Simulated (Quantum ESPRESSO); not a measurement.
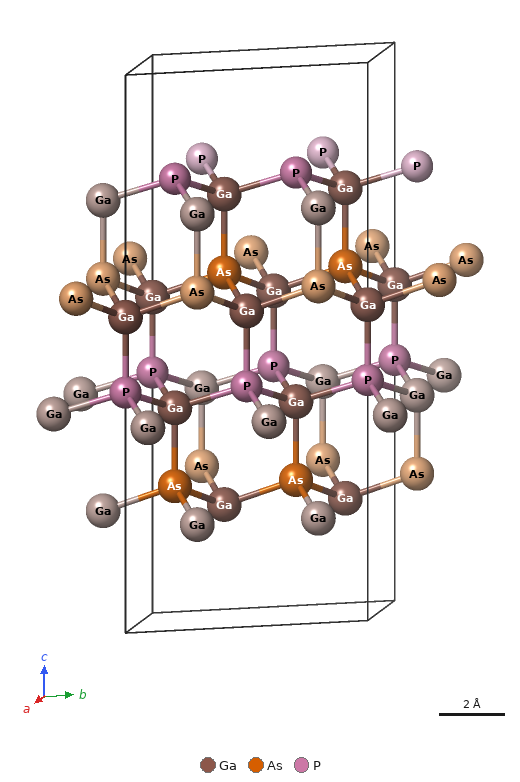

The input geometry (ball-and-stick view of the 1 × 2 repeat of the cell, with the vacuum cut short, seen slightly off an axis; neighbours outside the cell are drawn fainter). An atom can appear more than once, as a periodic image.

## Ga$_{2}$AsP: geometry relaxation (part 1 of 4)

- system: Ga$_{2}$AsP (slab, 8 atoms in the cell)
- method: Kohn-Sham DFT of a periodic cell, PBE with D3, JTH 2.0 PBE, no spin polarisation (Quantum ESPRESSO 7.5)

The structure derives from a Materials Project entry.

The input
```
&CONTROL
  calculation = 'relax'
  prefix = 'pwscf'
  outdir = './tmp'
  pseudo_dir = './pseudo'
  tprnfor = .true.
  disk_io = 'low'
  nstep = 40
  forc_conv_thr = 0.001
  etot_conv_thr = 0.0001
  tefield = .true.
  dipfield = .true.
  max_seconds = 2720
/
&SYSTEM
  ibrav = 0
  nat = 8
  ntyp = 6
  ecutwfc = 45
  ecutrho = 270
  nbnd = 60
  occupations = 'smearing'
  smearing = 'mp'
  degauss = 0.00734986
  vdw_corr = 'grimme-d3'
  dftd3_version = 3
  edir = 3
  emaxpos = 0.9804
  eopreg = 0.0393
  eamp = 0
/
&ELECTRONS
  conv_thr = 1.6d-07
  electron_maxstep = 150
  mixing_beta = 0.3
  mixing_mode = 'local-TF'
  tqr = .true.
/
&IONS
  upscale = 10
  ion_dynamics = 'bfgs'
/
ATOMIC_SPECIES
Ga    69.7230 Ga.GGA_PBE-JTH.UPF
As    74.9216 As.GGA_PBE-JTH.UPF
P     30.9738 P.GGA_PBE-JTH.UPF
Ga9   69.7230 Ga.GGA_PBE-JTH.UPF
As9   74.9216 As.GGA_PBE-JTH.UPF
P9    30.9738 P.GGA_PBE-JTH.UPF
CELL_PARAMETERS angstrom
   3.9302188760    0.0000000000    0.0000000000
  -1.9651094381    3.4036693891    0.0000000000
   0.0000000000    0.0000000000   25.4756316078
ATOMIC_POSITIONS crystal
Ga9    0.3333333333    0.6666666667    0.2943989816  0 0 0
As9    0.6666666667    0.3333333333    0.3278189939  0 0 0
Ga9    0.6666666667    0.3333333333    0.4240776737  0 0 0
P9     0.0000000000    0.0000000000    0.4537028527  0 0 0
Ga     0.0000000000    0.0000000000    0.5462971473
As     0.3333333333    0.6666666667    0.5797171596
Ga     0.3333333333    0.6666666667    0.6759758394
P      0.6666666667    0.3333333333    0.7056010184
K_POINTS automatic
5 5 1 0 0 0
```

Launched with:
```bash
OMP_NUM_THREADS=1 mpirun -n 2 pw.x -in pw.in > pw.out
```

Output
```
This program is part of the open-source Quantum ESPRESSO suite
     for quantum simulation of materials; please cite
         "P. Giannozzi et al., J. Phys.:Condens. Matter 21 395502 (2009);
         "P. Giannozzi et al., J. Phys.:Condens. Matter 29 465901 (2017);
         "P. Giannozzi et al., J. Chem. Phys. 152 154105 (2020);
          URL
     in publications or presentations arising from this work. More details at

     Presently no symmetry can be used with electric field

     file Ga.GGA_PBE-JTH.UPF: wavefunction(s)  0S 4P 0P 3D 0D renormalized
     file As.GGA_PBE-JTH.UPF: wavefunction(s)  4S 0S 0P 3D 0D renormalized
     file P.GGA_PBE-JTH.UPF: wavefunction(s)  0S 0P renormalized
     file Ga.GGA_PBE-JTH.UPF: wavefunction(s)  0S 4P 0P 3D 0D renormalized
     file As.GGA_PBE-JTH.UPF: wavefunction(s)  4S 0S 0P 3D 0D renormalized
     file P.GGA_PBE-JTH.UPF: wavefunction(s)  0S 0P renormalized

     Subspace diagonalization in iterative solution of the eigenvalue problem:
     a serial algorithm will be used

     --------------------
     sticks:   dense  smooth     PW     G-vecs:    dense   smooth      PW
     Min         513     336    103                86071    46760    7829
     Max         514     337    108                86098    46793    7830
     Sum        1027     673    211               172169    93553   15659

     Using Slab Decomposition

     bravais-lattice index     =            0
     lattice parameter (alat)  =       7.4270  a.u.
     unit-cell volume          =    2299.7767 (a.u.)^3
     number of atoms/cell      =            8
     number of atomic types    =            6
     number of electrons       =        92.00
     number of Kohn-Sham states=           60
     kinetic-energy cutoff     =      45.0000  Ry
     charge density cutoff     =     270.0000  Ry
     scf convergence threshold =      1.6E-07
     mixing beta               =       0.3000
     number of iterations used =            8  local-TF  mixing
     energy convergence thresh.=      1.0E-04
     force convergence thresh. =      1.0E-03
     Exchange-correlation= SLA PW PBX PBC
                           (   1   4   3   4   0   0   0)
     nstep                     =           40

     celldm(1)=   7.427037  celldm(2)=   0.000000  celldm(3)=   0.000000
     celldm(4)=   0.000000  celldm(5)=   0.000000  celldm(6)=   0.000000

     crystal axes: (cart. coord. in units of alat)
               a(1) = (   1.000000   0.000000   0.000000 )
               a(2) = (  -0.500000   0.866025   0.000000 )
               a(3) = (   0.000000   0.000000   6.481988 )

     reciprocal axes: (cart. coord. in units 2 pi/alat)
               b(1) = (  1.000000  0.577350 -0.000000 )
               b(2) = (  0.000000  1.154701  0.000000 )
               b(3) = (  0.000000 -0.000000  0.154274 )

     PseudoPot. # 1 for Ga read from file:
     Ga.GGA_PBE-JTH.UPF
     Pseudo is Projector augmented-wave + core cor, Zval = 13.0
     Generated using ATOMPAW code
     Shape of augmentation charge: BESSEL
     Using radial grid of 1052 points,  6 beta functions with:
                l(1) =   0
                l(2) =   0
                l(3) =   1
                l(4) =   1
                l(5) =   2
                l(6) =   2
     Q(r) pseudized with 0 coefficients

     PseudoPot. # 2 for As read from file:
     As.GGA_PBE-JTH.UPF
     Pseudo is Projector augmented-wave + core cor, Zval = 15.0
     Generated using ATOMPAW code
     Shape of augmentation charge: BESSEL
     Using radial grid of 1057 points,  6 beta functions with:
                l(1) =   0
                l(2) =   0
                l(3) =   1
                l(4) =   1
                l(5) =   2
                l(6) =   2
     Q(r) pseudized with 0 coefficients

     PseudoPot. # 3 for P  read from file:
     P.GGA_PBE-JTH.UPF
     Pseudo is Projector augmented-wave + core cor, Zval =  5.0
     Generated using ATOMPAW code
     Shape of augmentation charge: SINC**2
     Using radial grid of  994 points,  4 beta functions with:
                l(1) =   0
                l(2) =   0
                l(3) =   1
                l(4) =   1
     Q(r) pseudized with 0 coefficients

     PseudoPot. # 4 for Ga read from file:
     Ga.GGA_PBE-JTH.UPF
     Pseudo is Projector augmented-wave + core cor, Zval = 13.0
     Generated using ATOMPAW code
     Shape of augmentation charge: BESSEL
     Using radial grid of 1052 points,  6 beta functions with:
                l(1) =   0
                l(2) =   0
                l(3) =   1
                l(4) =   1
                l(5) =   2
                l(6) =   2
     Q(r) pseudized with 0 coefficients

     PseudoPot. # 5 for As read from file:
     As.GGA_PBE-JTH.UPF
     Pseudo is Projector augmented-wave + core cor, Zval = 15.0
     Generated using ATOMPAW code
     Shape of augmentation charge: BESSEL
     Using radial grid of 1057 points,  6 beta functions with:
                l(1) =   0
                l(2) =   0
                l(3) =   1
                l(4) =   1
                l(5) =   2
                l(6) =   2
     Q(r) pseudized with 0 coefficients

     PseudoPot. # 6 for P  read from file:
     P.GGA_PBE-JTH.UPF
     Pseudo is Projector augmented-wave + core cor, Zval =  5.0
     Generated using ATOMPAW code
     Shape of augmentation charge: SINC**2
     Using radial grid of  994 points,  4 beta functions with:
                l(1) =   0
                l(2) =   0
                l(3) =   1
                l(4) =   1
     Q(r) pseudized with 0 coefficients

     atomic species   valence    mass     pseudopotential
     Ga               13.00    69.72300     Ga( 1.00)
     As               15.00    74.92160     As( 1.00)
     P                 5.00    30.97380     P ( 1.00)
     Ga9              13.00    69.72300     Ga( 1.00)
     As9              15.00    74.92160     As( 1.00)
     P9                5.00    30.97380     P ( 1.00)

     No symmetry found

   Cartesian axes

     site n.     atom                  positions (alat units)
         1        Ga9    tau(   1) = (  -0.0000000   0.5773503   1.9082907  )
         2        As9    tau(   2) = (   0.5000000   0.2886751   2.1249188  )
         3        Ga9    tau(   3) = (   0.5000000   0.2886751   2.7488664  )
         4        P9     tau(   4) = (   0.0000000   0.0000000   2.9408964  )
         5        Ga     tau(   5) = (   0.0000000   0.0000000   3.5410916  )
         6        As     tau(   6) = (  -0.0000000   0.5773503   3.7577197  )
         7        Ga     tau(   7) = (  -0.0000000   0.5773503   4.3816673  )
         8        P      tau(   8) = (   0.5000000   0.2886751   4.5736973  )

     --------------------------------------------
     DFT-D3 Dispersion Correction (3-body terms):
     --------------------------------------------
       Reference C6 values for interpolation:

         atom   Coordination number   C6
         P          0.000           383.38
         P          0.995           361.25
         P          2.010           351.11
         P          2.986           303.38
         P9         0.000           383.38
         P9         0.995           361.25
         P9         2.010           351.11
         P9         2.986           303.38
         Ga         0.000           967.50
         Ga         0.960           843.30
         Ga         1.931           515.75
         Ga         2.923           344.63
         Ga9        0.000           967.50
         Ga9        0.960           843.30
         Ga9        1.931           515.75
         Ga9        2.923           344.63
         As         0.000           525.90
         As         0.989           508.38
         As         1.979           482.50
         As         2.971           448.57
         As9        0.000           525.90
         As9        0.989           508.38
         As9        1.979           482.50
         As9        2.971           448.57

       Values used:

         atom   Coordination number  R0_AB[au]  C6      C8
         Ga9        3.153            3.740    345.10  38795.46
         As9        4.210            3.461    448.57  34550.01
         Ga9        4.229            3.740    344.63  38742.75
         P9         4.207            3.309    303.38  16807.02
         Ga         4.242            3.740    344.63  38742.75
         As         4.293            3.461    448.57  34550.01
         Ga         4.132            3.740    344.63  38742.76
         P          3.133            3.309    303.70  16824.70

         Molecular C6 ( Ry / a.u.^6 ) =     22937.92

     number of k points=    13  Methfessel-Paxton smearing, width (Ry)=  0.0073
                       cart. coord. in units 2pi/alat
        k(    1) = (   0.0000000   0.0000000   0.0000000), wk =   0.0800000
        k(    2) = (   0.0000000   0.2309401   0.0000000), wk =   0.1600000
        k(    3) = (   0.0000000   0.4618802   0.0000000), wk =   0.1600000
        k(    4) = (   0.2000000   0.1154701   0.0000000), wk =   0.1600000
        k(    5) = (   0.2000000   0.3464102   0.0000000), wk =   0.1600000
        k(    6) = (   0.2000000   0.5773503   0.0000000), wk =   0.1600000
        k(    7) = (   0.2000000  -0.3464102   0.0000000), wk =   0.1600000
        k(    8) = (   0.2000000  -0.1154701   0.0000000), wk =   0.1600000
        k(    9) = (   0.4000000   0.2309401   0.0000000), wk =   0.1600000
        k(   10) = (   0.4000000   0.4618802   0.0000000), wk =   0.1600000
        k(   11) = (   0.4000000   0.6928203   0.0000000), wk =   0.1600000
        k(   12) = (   0.4000000  -0.2309401   0.0000000), wk =   0.1600000
        k(   13) = (   0.4000000   0.0000000   0.0000000), wk =   0.1600000

     Dense  grid:   172169 G-vectors     FFT dimensions: (  40,  40, 256)

     Smooth grid:    93553 G-vectors     FFT dimensions: (  32,  32, 216)
     Real space treatment of Q(r)

     Initializing real-space augmentation for DENSE grid
     Message from routine real_space_q:
     integrated real space q too different from target q
     Largest difference:   0.000048 for atom type # 2

     Initial potential from superposition of free atoms

     starting charge      91.9874, renormalised to      92.0000

     negative rho (up, down):  1.252E-03 0.000E+00

     Adding external electric field

     Computed dipole along edir(3) :
        Dipole                0.0007 Ry au,          0.0019 Debye
        Dipole field          0.0000 Ry au,

        Potential amp.       -0.0004 Ry
        Total length         46.2500 bohr

     Starting wfcs are  124 randomized atomic wfcs
     Checking if some PAW data can be deallocated...

     Self-consistent Calculation

     iteration #  1     ecut=    45.00 Ry     beta= 0.30
     Davidson diagonalization with overlap
     ethr =  1.00E-02,  avg # of iterations =  3.9

     negative rho (up, down):  1.291E-03 0.000E+00

     Adding external electric field

     Computed dipole along edir(3) :
        Dipole               -0.0249 Ry au,         -0.0634 Debye
        Dipole field         -0.0001 Ry au,

        Potential amp.        0.0126 Ry
        Total length         46.2500 bohr

     total energy              =   -1936.50765100 Ry
     estimated scf accuracy    <       2.28299638 Ry

     iteration #  2     ecut=    45.00 Ry     beta= 0.30
     Davidson diagonalization with overlap
     ethr =  2.48E-03,  avg # of iterations =  1.0

     negative rho (up, down):  4.897E-03 0.000E+00

     Adding external electric field

     Computed dipole along edir(3) :
        Dipole               -0.2153 Ry au,         -0.5473 Debye
        Dipole field         -0.0012 Ry au,

        Potential amp.        0.1088 Ry
        Total length         46.2500 bohr

     total energy              =   -1936.34903975 Ry
     estimated scf accuracy    <       1.86325541 Ry

     iteration #  3     ecut=    45.00 Ry     beta= 0.30
     Davidson diagonalization with overlap
     ethr =  2.03E-03,  avg # of iterations =  3.1

     negative rho (up, down):  1.896E-03 0.000E+00

     Adding external electric field

     Computed dipole along edir(3) :
        Dipole               -0.1123 Ry au,         -0.2855 Debye
        Dipole field         -0.0006 Ry au,

        Potential amp.        0.0568 Ry
        Total length         46.2500 bohr

     total energy              =   -1936.38719889 Ry
     estimated scf accuracy    <       7.75566421 Ry

     iteration #  4     ecut=    45.00 Ry     beta= 0.30
     Davidson diagonalization with overlap
     ethr =  2.03E-03,  avg # of iterations =  1.0

     negative rho (up, down):  1.357E-03 0.000E+00

     Adding external electric field

     Computed dipole along edir(3) :
        Dipole               -0.1534 Ry au,         -0.3899 Debye
        Dipole field         -0.0008 Ry au,

        Potential amp.        0.0775 Ry
        Total length         46.2500 bohr

     total energy              =   -1936.46398034 Ry
     estimated scf accuracy    <       0.32149767 Ry

     iteration #  5     ecut=    45.00 Ry     beta= 0.30
     Davidson diagonalization with overlap
     ethr =  3.49E-04,  avg # of iterations =  2.6

     negative rho (up, down):  1.229E-03 0.000E+00

     Adding external electric field

     Computed dipole along edir(3) :
        Dipole               -0.2292 Ry au,         -0.5826 Debye
        Dipole field         -0.0013 Ry au,

        Potential amp.        0.1158 Ry
        Total length         46.2500 bohr

     total energy              =   -1936.45911707 Ry
     estimated scf accuracy    <       0.18058287 Ry

     iteration #  6     ecut=    45.00 Ry     beta= 0.30
     Davidson diagonalization with overlap
     ethr =  1.96E-04,  avg # of iterations =  4.9

     negative rho (up, down):  1.212E-03 0.000E+00

     Adding external electric field

     Computed dipole along edir(3) :
        Dipole               -0.2287 Ry au,         -0.5813 Debye
        Dipole field         -0.0012 Ry au,

        Potential amp.        0.1156 Ry
        Total length         46.2500 bohr

     total energy              =   -1936.46696857 Ry
     estimated scf accuracy    <       1.27554599 Ry

     iteration #  7     ecut=    45.00 Ry     beta= 0.30
     Davidson diagonalization with overlap
     ethr =  1.96E-04,  avg # of iterations =  1.0

     negative rho (up, down):  1.543E-03 0.000E+00

     Adding external electric field

     Computed dipole along edir(3) :
        Dipole               -0.2303 Ry au,         -0.5854 Debye
        Dipole field         -0.0013 Ry au,

        Potential amp.        0.1164 Ry
        Total length         46.2500 bohr

     total energy              =   -1936.46697492 Ry
     estimated scf accuracy    <       0.71079542 Ry

     iteration #  8     ecut=    45.00 Ry     beta= 0.30
     Davidson diagonalization with overlap
     ethr =  1.96E-04,  avg # of iterations =  1.0

     negative rho (up, down):  1.559E-03 0.000E+00

     Adding external electric field

     Computed dipole along edir(3) :
        Dipole               -0.2643 Ry au,         -0.6719 Debye
        Dipole field         -0.0014 Ry au,

        Potential amp.        0.1336 Ry
        Total length         46.2500 bohr

     total energy              =   -1936.46450265 Ry
     estimated scf accuracy    <       0.75400981 Ry

     iteration #  9     ecut=    45.00 Ry     beta= 0.30
     Davidson diagonalization with overlap
     ethr =  1.96E-04,  avg # of iterations =  1.0

     negative rho (up, down):  1.357E-03 0.000E+00

     Adding external electric field

     Computed dipole along edir(3) :
        Dipole               -0.2790 Ry au,         -0.7091 Debye
        Dipole field         -0.0015 Ry au,

        Potential amp.        0.1410 Ry
        Total length         46.2500 bohr

     total energy              =   -1936.46375422 Ry
     estimated scf accuracy    <       0.21112322 Ry

     iteration # 10     ecut=    45.00 Ry     beta= 0.30
     Davidson diagonalization with overlap
     ethr =  1.96E-04,  avg # of iterations =  1.0

     negative rho (up, down):  1.330E-03 0.000E+00

     Adding external electric field

     Computed dipole along edir(3) :
        Dipole               -0.3238 Ry au,         -0.8230 Debye
        Dipole field         -0.0018 Ry au,

        Potential amp.        0.1637 Ry
        Total length         46.2500 bohr

     total energy              =   -1936.46370878 Ry
     estimated scf accuracy    <       0.08188278 Ry

[... 205 further cycles ...]
     iteration #  8     ecut=    45.00 Ry     beta= 0.30
     Davidson diagonalization with overlap
     ethr =  6.31E-11,  avg # of iterations =  1.0

     negative rho (up, down):  2.194E-03 0.000E+00

     Adding external electric field

     Computed dipole along edir(3) :
        Dipole               -0.3127 Ry au,         -0.7947 Debye
        Dipole field         -0.0017 Ry au,

        Potential amp.        0.1580 Ry
        Total length         46.2500 bohr

     total energy              =   -1936.46720719 Ry
     estimated scf accuracy    <       0.00000006 Ry

     iteration #  9     ecut=    45.00 Ry     beta= 0.30
     Davidson diagonalization with overlap
     ethr =  6.31E-11,  avg # of iterations =  1.0

     negative rho (up, down):  2.197E-03 0.000E+00

     Adding external electric field

     Computed dipole along edir(3) :
        Dipole               -0.3133 Ry au,         -0.7962 Debye
        Dipole field         -0.0017 Ry au,

        Potential amp.        0.1583 Ry
        Total length         46.2500 bohr

     End of self-consistent calculation

          k = 0.0000 0.0000 0.0000 ( 11641 PWs)   bands (ev):

   -34.0437 -34.0227 -34.0227 -33.9871 -33.9871 -33.2270 -33.2247 -33.2247
   -33.2151 -33.2151 -13.5802 -13.5307 -13.5071 -13.5071 -13.4518 -13.4518
   -13.4412 -13.4412 -13.3936 -13.3936 -12.9604 -12.8890 -12.8890 -12.8254
   -12.8254 -12.4634 -12.3793 -12.3793 -12.3159 -12.3159 -11.1526 -10.4531
    -9.7199  -8.7383  -4.5877  -2.9425  -1.1646   0.2361   0.2361   0.8412
     0.8412   0.9387   1.3909   1.3909   1.8563   1.8564   2.2971   2.7029
     3.2908   3.7791   3.8055   5.2392   5.3756   5.3756   5.9434   5.9434
     6.2598   6.4163   6.4163   6.8108
```

Time and hardware: the PBE+D3 relaxation behind this (8 atoms in its input) took 29 min of wall time on 2 MPI ranks of Arm Neoverse V1. The host was shared with other jobs.
